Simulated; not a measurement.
# TiO₂: thermal expansion from first principles

Anatase (TiO₂, space group I4₁/amd, No. 141); a = 3.740 Å and c = 9.459 Å. Computed with LDA phonons from the program in the quasi-harmonic approximation.

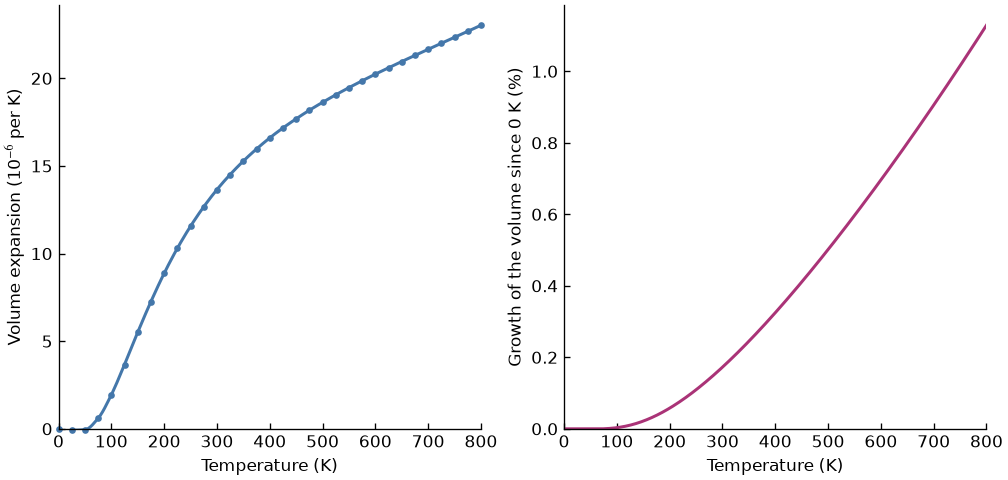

At 300 K the volume grows by 13.7 × 10⁻⁶ per kelvin. From 0 to 800 K the volume grows by 1.13 % in all. The quasi-harmonic approximation behind this lets the phonons depend on the volume and on nothing else, which fails near melting.

Cost of the run (DFPT phonons, LDA, TiO2, 6 atoms, k-mesh 12×12×12, cutoff 420 eV, q-mesh 4×4×4): 47 s of wall time on 1 × NVIDIA GB200 with 18 threads of Arm Neoverse V2, shared host.
